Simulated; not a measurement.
**AlN: elastic constants**

This session takes AlN and sets out to compute its response and compute the elastic constants.

Program: an electronic-structure code. Level of theory: DFT PBE, scalar-relativistic, plane waves, PAW. These are calculated values, not measurements.

8 further runs of the same task are left out: 8 set aside as unsound or not needed.

**1. Starting point**

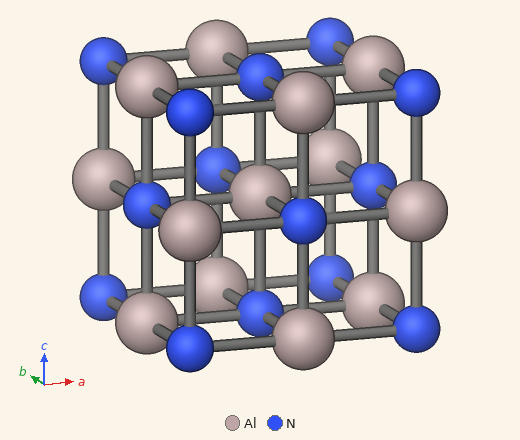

The starting structure, seen slightly off an axis (aluminium light grey, nitrogen blue). Atoms on the faces are drawn again on the opposite ones. The cell drawn here is the conventional one.

Structure file:

```cif
data_structure
_symmetry_space_group_name_H-M 'P 1'
_symmetry_Int_Tables_number 1
_cell_length_a 2.8784
_cell_length_b 2.8784
_cell_length_c 2.8784
_cell_angle_alpha 60.000
_cell_angle_beta 60.000
_cell_angle_gamma 60.000
_cell_volume 16.86
loop_
_atom_site_label
_atom_site_type_symbol
_atom_site_fract_x
_atom_site_fract_y
_atom_site_fract_z
_atom_site_occupancy
Al1 Al 0.50000 0.50000 0.50000 1
N1 N 0.00000 0.00000 0.00000 1
```

It goes back to an entry of the Materials Project, which need not be the stable form.

This cell was relaxed beforehand with the same method: volume 8.43 Å³/atom, gap on the mesh 4.38 eV.

**2. Strained cells: the elastic tensor**

Contents of input.yaml:

```yaml
crystal:
  lattice:
    - [0.0, 2.03534645, 2.03534645]
    - [2.03534645, 0.0, 2.03534645]
    - [2.03534645, 2.03534645, 0.0]
  atoms:
    - { symbol: Al, position: [0.5, 0.5, 0.5] }
    - { symbol: "N", position: [0.0, 0.0, 0.0] }
basis:
  ecutwfc: 420
kpoints:
  mp_grid: { grid: [4, 4, 4] }
hamiltonian:
  xc: pbe
scf:
  occupations: { method: fixed }
output:
  forces: true
  stress: true
  eigenvalues: true
elastic:
  mode: relaxed_ion
  stencil: two_point
```

The run is started by

```console
> dft run input.yaml --threads 1 --pin off --max-ram 2560MiB --backend cpu --events-out ev --progress --plain --runs-dir out
```

Log:

```text
Warning: RAYON_NUM_THREADS=1 ignored (pool sized by the plan → 1); use --threads N
Engine: dft, x86_64-unknown-linux-gnu
Pseudopotentials: kind: paw
Pseudopotential: Al, paw, valence charge 3, recommended cutoff 420 eV (normal), Al.paw
Pseudopotential: N, paw, valence charge 5, recommended cutoff 420 eV (normal), N.paw
Functional definition: PBE
  parameter kappa = 0.804
  parameter beta = 0.06672455060314922
  exchange = pbe_x(kappa = kappa, mu = beta*pi^2/3)
  correlation = pbe_c(beta = beta)
Crystal: 2 atoms, lattice volume = 16.863 Å³
Basis set: ecut = 420 eV, 331 PW (Γ), exchange–correlation on 40×40×40 points (8 copies of the dense FFT grid, shifted against one another)
Bands: 8, of which v1, the nominal top of the filled ones, is band 4 counted from 1 (3 counted from 0)
Symmetry: 48 space group operations
Space group: Fm-3m (ITA 225), of the structure as read, at distance tolerance 2.6e-5 Å
k-points: 8 of 64
Non-local potential: Al, projectors of the file, l = 0: 2, l = 1: 2, l = 2: 1
Non-local potential: N, projectors of the file, l = 0: 2, l = 1: 2, l = 2: 1
PAW form: soft (Blöchl's): semilocal exchange-correlation on the pseudo side does not see the compensation charge
PAW one-centre angular grid: Al, 110 points (default); XC on 64 Gauss nodes
PAW one-centre angular grid: N, 110 points (default); XC on 64 Gauss nodes
Initial density: superposition of atomic densities (neutral atoms: chi_scale 0, normalization atom), corrected by the library's trained network
Initial wavefunctions: pseudopotential atomic-orbital guess
Functional: x = pbe(κ = 0.804, μ = 0.2195149727645171), c = pbe(β = 0.06672455060314922)
SCF iter   1: F=—  HF=-923.835095 eV  |F-HF|=—  |Δ(HF+E_count)|=         —  Δρ=3.86e-3  dr2=2.39e-3  ethr=1.77e-3  ⟨swp⟩=3.9  Hψ=387  notcnv=0  defer=9
preconditioner: auto → none  [insulator: Δε(μ)=4.433 eV  Ē_g=16.557 eV  n_scr=0 (ndim 8)  ℏωp=25.6 eV  f_vac=0.000  ε∞_Penn≈3.4]
SCF iter   2: F=—  HF=-923.834578 eV  |F-HF|=—  |Δ(HF+E_count)|=   5.17e-4  Δρ=1.40e-3  dr2=2.00e-4  ethr=2.98e-5  ⟨swp⟩=2.9  Hψ=175  notcnv=0  defer=12
SCF iter   3: F=—  HF=-923.834547 eV  |F-HF|=—  |Δ(HF+E_count)|=   3.15e-5  Δρ=4.53e-4  dr2=1.39e-5  ethr=2.51e-6  ⟨swp⟩=2.5  Hψ=102  notcnv=0  defer=9
SCF iter   4: F=—  HF=-923.834574 eV  |F-HF|=—  |Δ(HF+E_count)|=   2.71e-5  Δρ=2.23e-5  dr2=4.46e-8  ethr=1.74e-7  ⟨swp⟩=2.5  Hψ=86  notcnv=0  defer=3
SCF iter   5: F=—  HF=-923.834572 eV  |F-HF|=—  |Δ(HF+E_count)|=   1.91e-6  Δρ=5.19e-6  dr2=1.10e-9  ethr=5.57e-10  ⟨swp⟩=2.2  Hψ=94  notcnv=0  defer=1
SCF iter   6: F=—  HF=-923.834572 eV  |F-HF|=—  |Δ(HF+E_count)|=   1.58e-9  Δρ=6.17e-7  dr2=1.73e-11  ethr=1.37e-11  ⟨swp⟩=2.5  Hψ=96  notcnv=0  defer=1
SCF iter   7: F=—  HF=-923.834572 eV  |F-HF|=—  |Δ(HF+E_count)|=  1.71e-12  Δρ=1.50e-7  dr2=1.01e-12  ethr=2.16e-13 (applied; sched 1.00e-12)  ⟨swp⟩=1.8  Hψ=79  notcnv=0  defer=1
SCF iter   8: F=-923.834572 eV  HF=-923.834572 eV  |F-HF|=3.41e-13  |Δ(HF+E_count)|=  1.14e-13  Δρ=1.04e-8  dr2=7.13e-15  ethr=1.00e-12  ⟨swp⟩=5.5  Hψ=307  notcnv=0
SCF 1 converged in 8 iterations: F = -923.834572 eV  dr2 = 7.13e-15
Crystal: 2 atoms, lattice volume = 16.830 Å³
Symmetry: 16 space group operations
k-points: 13 of 64
Initial density: handed on by an earlier stage of this run
Initial wavefunctions: those handed on with the density
iter 1 solved again at ethr=5.25e-7 eV; its pass at ethr=3.10e-3 eV (dr2=4.20e-5 eV) is discarded
SCF iter   1: F=—  HF=-923.834175 eV  |F-HF|=—  |Δ(HF+E_count)|=         —  Δρ=5.45e-4  dr2=4.49e-5  ethr=5.25e-7  ⟨swp⟩=2.2  Hψ=745  notcnv=0  defer=19
preconditioner: auto → none  [insulator: Δε(μ)=4.389 eV  Ē_g=16.565 eV  n_scr=0 (ndim 8)  ℏωp=25.6 eV  f_vac=0.000  ε∞_Penn≈3.4]
SCF iter   2: F=—  HF=-923.834166 eV  |F-HF|=—  |Δ(HF+E_count)|=   9.44e-6  Δρ=2.11e-4  dr2=4.65e-6  ethr=5.25e-7  ⟨swp⟩=2.2  Hψ=144  notcnv=0  defer=4
SCF iter   3: F=—  HF=-923.834165 eV  |F-HF|=—  |Δ(HF+E_count)|=   8.99e-7  Δρ=7.41e-5  dr2=7.15e-7  ethr=5.81e-8  ⟨swp⟩=2.2  Hψ=148  notcnv=0  defer=2
SCF iter   4: F=—  HF=-923.834166 eV  |F-HF|=—  |Δ(HF+E_count)|=   7.02e-7  Δρ=1.40e-5  dr2=2.40e-8  ethr=8.93e-9  ⟨swp⟩=1.8  Hψ=142  notcnv=0  defer=2
SCF iter   5: F=—  HF=-923.834166 eV  |F-HF|=—  |Δ(HF+E_count)|=   5.33e-9  Δρ=1.32e-6  dr2=2.20e-10  ethr=3.00e-10  ⟨swp⟩=2.0  Hψ=156  notcnv=0  defer=2
SCF iter   6: F=—  HF=-923.834166 eV  |F-HF|=—  |Δ(HF+E_count)|=  3.33e-11  Δρ=6.65e-8  dr2=5.06e-13  ethr=2.75e-12  ⟨swp⟩=2.0  Hψ=156  notcnv=0  defer=2
SCF iter   7: F=-923.834166 eV  HF=-923.834166 eV  |F-HF|=4.55e-13  |Δ(HF+E_count)|=  2.27e-13  Δρ=2.30e-9  dr2=5.16e-16  ethr=1.00e-12  ⟨swp⟩=4.0  Hψ=298  notcnv=0
SCF 2 converged in 7 iterations: F = -923.834166 eV  dr2 = 5.16e-16
Crystal: 2 atoms, lattice volume = 16.897 Å³
iter 1 solved again at ethr=1.01e-9 eV; its pass at ethr=3.10e-3 eV (dr2=8.09e-8 eV) is discarded
SCF iter   1: F=—  HF=-923.834374 eV  |F-HF|=—  |Δ(HF+E_count)|=         —  Δρ=5.36e-5  dr2=6.25e-8  ethr=1.01e-9  ⟨swp⟩=1.5  Hψ=734  notcnv=0  defer=14
preconditioner: auto → none  [insulator: Δε(μ)=4.349 eV  Ē_g=16.514 eV  n_scr=0 (ndim 8)  ℏωp=25.6 eV  f_vac=0.000  ε∞_Penn≈3.4]
SCF iter   2: F=—  HF=-923.834377 eV  |F-HF|=—  |Δ(HF+E_count)|=   3.84e-6  Δρ=2.64e-5  dr2=1.99e-8  ethr=7.81e-10  ⟨swp⟩=2.0  Hψ=156  notcnv=0  defer=14
SCF iter   3: F=—  HF=-923.834377 eV  |F-HF|=—  |Δ(HF+E_count)|=   5.40e-8  Δρ=9.68e-6  dr2=4.17e-9  ethr=2.49e-10  ⟨swp⟩=2.5  Hψ=150  notcnv=0  defer=14
SCF iter   4: F=—  HF=-923.834377 eV  |F-HF|=—  |Δ(HF+E_count)|=   5.79e-9  Δρ=9.37e-7  dr2=7.86e-11  ethr=5.21e-11  ⟨swp⟩=2.0  Hψ=151  notcnv=0  defer=14
SCF iter   5: F=—  HF=-923.834377 eV  |F-HF|=—  |Δ(HF+E_count)|=  4.57e-11  Δρ=2.13e-7  dr2=2.99e-12  ethr=9.82e-13 (applied; sched 1.00e-12)  ⟨swp⟩=2.2  Hψ=148  notcnv=0  defer=14
SCF iter   6: F=-923.834377 eV  HF=-923.834377 eV  |F-HF|=1.14e-13  |Δ(HF+E_count)|=  7.96e-13  Δρ=3.05e-8  dr2=7.91e-14  ethr=1.00e-12  ⟨swp⟩=2.3  Hψ=373  notcnv=0
SCF 3 converged in 6 iterations: F = -923.834377 eV  dr2 = 7.91e-14
Symmetry: 8 space group operations
k-points: 18 of 64
iter 1 solved again at ethr=2.96e-8 eV; its pass at ethr=3.10e-3 eV (dr2=2.37e-6 eV) is discarded
SCF iter   1: F=—  HF=-923.834328 eV  |F-HF|=—  |Δ(HF+E_count)|=         —  Δρ=2.03e-4  dr2=3.30e-6  ethr=2.96e-8  ⟨swp⟩=2.0  Hψ=1033  notcnv=0  defer=20
preconditioner: auto → none  [insulator: Δε(μ)=4.369 eV  Ē_g=16.539 eV  n_scr=0 (ndim 8)  ℏωp=25.6 eV  f_vac=0.000  ε∞_Penn≈3.4]
SCF iter   2: F=—  HF=-923.834331 eV  |F-HF|=—  |Δ(HF+E_count)|=   3.53e-6  Δρ=8.92e-5  dr2=5.53e-7  ethr=2.96e-8  ⟨swp⟩=2.0  Hψ=214  notcnv=0  defer=5
SCF iter   3: F=—  HF=-923.834330 eV  |F-HF|=—  |Δ(HF+E_count)|=   1.03e-6  Δρ=1.24e-5  dr2=1.59e-8  ethr=6.91e-9  ⟨swp⟩=2.2  Hψ=215  notcnv=0  defer=2
SCF iter   4: F=—  HF=-923.834330 eV  |F-HF|=—  |Δ(HF+E_count)|=   3.17e-9  Δρ=5.04e-6  dr2=8.80e-10  ethr=1.99e-10  ⟨swp⟩=2.3  Hψ=197  notcnv=0  defer=2
SCF iter   5: F=—  HF=-923.834330 eV  |F-HF|=—  |Δ(HF+E_count)|=   1.10e-9  Δρ=6.66e-7  dr2=3.32e-11  ethr=1.10e-11  ⟨swp⟩=2.3  Hψ=221  notcnv=0  defer=2
SCF iter   6: F=—  HF=-923.834330 eV  |F-HF|=—  |Δ(HF+E_count)|=  9.09e-12  Δρ=7.86e-8  dr2=4.85e-13  ethr=4.15e-13 (applied; sched 1.00e-12)  ⟨swp⟩=2.4  Hψ=215  notcnv=0  defer=2
SCF iter   7: F=-923.834330 eV  HF=-923.834330 eV  |F-HF|=2.27e-13  |Δ(HF+E_count)|=  4.55e-13  Δρ=2.26e-9  dr2=2.52e-16  ethr=1.00e-12  ⟨swp⟩=4.0  Hψ=408  notcnv=0
SCF 4 converged in 7 iterations: F = -923.834330 eV  dr2 = 2.52e-16
iter 1 solved again at ethr=7.67e-10 eV; its pass at ethr=3.10e-3 eV (dr2=6.14e-8 eV) is discarded
SCF iter   1: F=—  HF=-923.834326 eV  |F-HF|=—  |Δ(HF+E_count)|=         —  Δρ=4.73e-5  dr2=5.20e-8  ethr=7.67e-10  ⟨swp⟩=1.4  Hψ=999  notcnv=0  defer=17
preconditioner: auto → none  [insulator: Δε(μ)=4.368 eV  Ē_g=16.539 eV  n_scr=0 (ndim 8)  ℏωp=25.6 eV  f_vac=0.000  ε∞_Penn≈3.4]
SCF iter   2: F=—  HF=-923.834330 eV  |F-HF|=—  |Δ(HF+E_count)|=   4.23e-6  Δρ=2.32e-5  dr2=1.62e-8  ethr=6.50e-10  ⟨swp⟩=2.0  Hψ=216  notcnv=0  defer=17
SCF iter   3: F=—  HF=-923.834330 eV  |F-HF|=—  |Δ(HF+E_count)|=   3.83e-8  Δρ=1.05e-5  dr2=2.18e-9  ethr=2.02e-10  ⟨swp⟩=2.4  Hψ=204  notcnv=0  defer=17
SCF iter   4: F=—  HF=-923.834330 eV  |F-HF|=—  |Δ(HF+E_count)|=   1.07e-8  Δρ=7.16e-7  dr2=5.56e-11  ethr=2.72e-11  ⟨swp⟩=2.0  Hψ=216  notcnv=0  defer=17
SCF iter   5: F=—  HF=-923.834330 eV  |F-HF|=—  |Δ(HF+E_count)|=  1.88e-11  Δρ=1.59e-7  dr2=1.38e-12  ethr=6.95e-13 (applied; sched 1.00e-12)  ⟨swp⟩=2.2  Hψ=202  notcnv=0  defer=17
SCF iter   6: F=-923.834330 eV  HF=-923.834330 eV  |F-HF|=2.27e-13  |Δ(HF+E_count)|=  7.96e-13  Δρ=1.40e-8  dr2=1.48e-14  ethr=1.00e-12  ⟨swp⟩=4.0  Hψ=432  notcnv=0
SCF 5 converged in 6 iterations: F = -923.834330 eV  dr2 = 1.48e-14
SCF converged after 8 iterations
Free energy (F): -923.834572 eV
Harris-Foulkes:  -923.834572 eV  (|F-HF|=3.41e-13)
Internal energy: -923.834572 eV  (E = F + TS)
E sigma→0 (E₀):  -923.834572 eV
Fermi energy:    10.996748 eV
--- Per-component energies (eV) ---
  E_band       = 37.577971
  E_kinetic    = 162.367091
  E_local      = -171.648644  (includes V_loc(G=0)·N_el)
  E_nonlocal   = 53.990861
  E_hartree    = 62.657547
  E_xc         = -102.918061
  E_vxc        = -109.562206  (∫ρ·V_xc dr)
  E_paw        = -594.747346  (= ΣΔE_a)
  E_vpaw       = -22.884323  (= ΣTr[D̂ρ^β])
  E_aug_tail   = 0.000098  (compensation charges beyond the density's cutoff)
  E_ewald      = -333.536119
  E_smearing   = -0.000000  (= −TS)
  E_closure    = 0.000000  (closes the sum)
  Σ components = -923.834572   (vs F -923.834572, Δ=0.00e0)
--- Forces (eV/Å), atoms counted from 1 ---
  atom   1  Al     0.00000000    -0.00000000     0.00000000
  atom   2  N     -0.00000000    -0.00000000     0.00000000
  max |Σ_I F_I| component: 6.57e-31 eV/Å
--- Stress (GPa, compression-positive) ---
        0.009416       0.000000      -0.000000
       -0.000000       0.009416      -0.000000
        0.000000       0.000000       0.009416
  P = ⅓ Tr σ = 0.0094 GPa (0.094 kbar)
--- Band table (eV; the first three rows and the last of 8) ---
  k-point 0: bands = ["-6.3798", "10.9967", "10.9967", "10.9967", "16.3580", "22.9897", "22.9897", "22.9897"]
  k-point 1: bands = ["-5.1760", "6.6857", "10.4236", "10.4236", "17.6615", "21.9285", "23.1164", "23.1164"]
  k-point 2: bands = ["-3.1940", "2.7957", "9.9465", "9.9465", "16.9774", "21.8067", "21.8067", "23.9916"]
  k-point 7: bands = ["-2.0893", "5.3870", "5.3870", "7.1205", "18.8650", "21.5677", "21.5677", "22.9807"]
--- Elastic constants: 2 strain directions × 2 members + reference (group order 48) ---
  dense FFT box of the reference and of every strained cell: 20×20×20
  strains applied: 11, 23; error gains: componentwise 1.00 (the most a stress slope's error grows in a printed constant), spectral 1.73 (1 for all six strains in a standard setting)
  C = ∂σ_k/∂η_j (tension-positive GPa; Voigt order 11 22 33 23 13 12):
       418.993    172.301    172.301      0.000      0.000     -0.000
       172.301    418.993    172.301     -0.000      0.000      0.000
       172.301    172.301    418.993      0.000     -0.000     -0.000
         0.000     -0.000     -0.000    306.322     -0.000     -0.000
        -0.000      0.000      0.000     -0.000    306.322      0.000
        -0.000      0.000      0.000     -0.000     -0.000    306.322
  reference stress σ⁰ (GPa):     -0.009     -0.009     -0.009      0.000      0.000      0.000
  C* (energy form; C + prestress term) asymmetry max|C*_kj − C*_jk| = 5.684e-14 GPa — a small one proves nothing (zero by symmetry where the batch's group is 432, −43m or m−3m); a large one is finite-difference/SCF noise where every solve meets its electron count
  moduli (Voigt/Reuss/Hill, GPa): K = 254.53/254.53/254.53   G = 233.13/192.25/212.69   E = 499.06   ν = 0.173
  mechanically stable: yes (min eigenvalue of sym C = 246.69 GPa)
  strain η (Voigt 11):  stress-route row diagonal C_11 = 418.99 GPa, energy-path curvature d²(F+E_count+ΔE)/dδ²/Ω₀ = 418.34 GPa
         δ    σ_11 (GPa)             F (eV)   n_scf  n_hpsi   n_pw
    -2.000e-3      -0.8593        -923.8341656       7    1963    342   relax 0 steps, max|allowed force component| 5.30e-30 eV/Å
     2.000e-3       0.8166        -923.8343774       6    1878    343   relax 0 steps, max|allowed force component| 4.93e-32 eV/Å
  strain η (Voigt 23):  stress-route row diagonal C_44 = 306.32 GPa, energy-path curvature d²(F+E_count+ΔE)/dδ²/Ω₀ = 313.43 GPa
         δ    σ_23 (GPa)             F (eV)   n_scf  n_hpsi   n_pw
    -2.000e-3      -0.6126        -923.8343303       7    2735    342   relax 0 steps, max|allowed force component| 5.42e-30 eV/Å
     2.000e-3       0.6126        -923.8343303       6    2501    342   relax 0 steps, max|allowed force component| 5.58e-30 eV/Å
```

Wall time 4.2 s (1 thread of AMD EPYC (Zen 3), shared host); peak memory 0.28 GiB.

Derived from the tensor and the density, 4.036 g/cm³, with v_l = √((B+4G/3)/ρ), v_t = √(G/ρ), v_m = [(2/v_t³+1/v_l³)/3]^(−1/3) and Θ = (ħ/k_B)·v_m·(6π²n/V)^(1/3):

| quantity | value |
| --- | --- |
| bulk modulus B | 254.5 GPa |
| shear modulus G | 212.7 GPa |
| B/G | 1.20 |
| universal anisotropy index | 1.06 |
| sound speeds v_l, v_t | 11547, 7259 m/s |
| Debye temperature Θ | 1169 K |

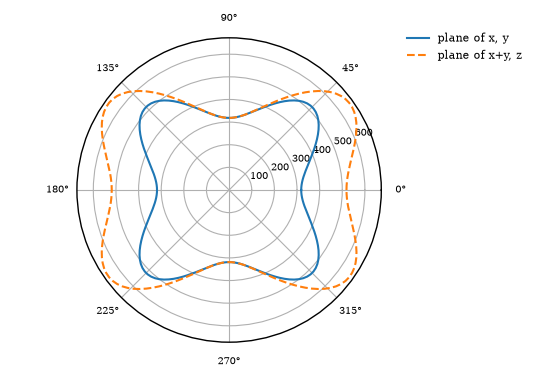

Young's modulus (GPa, as the radius) by direction in planes through the Cartesian axes; the angle runs from the first direction named to the second, and planes that repeat another are left out.

**3. Results**

| quantity | value |
| --- | --- |
| C11, C12, C44 (relaxed-ion) | 419, 172, 306 GPa |
| B, G, E (Hill) (relaxed-ion) | 255, 213, 499 GPa |
| Poisson ratio (relaxed-ion) | 0.17 |
| Debye temperature | 1169 K |

What this shows: It is stable against strain: the least eigenvalue of C is 247 GPa. By Pugh's rule of thumb B/G = 1.20 (under 1.75) points to a brittle solid; Young's modulus ranges from about 319 to 656 GPa with direction.
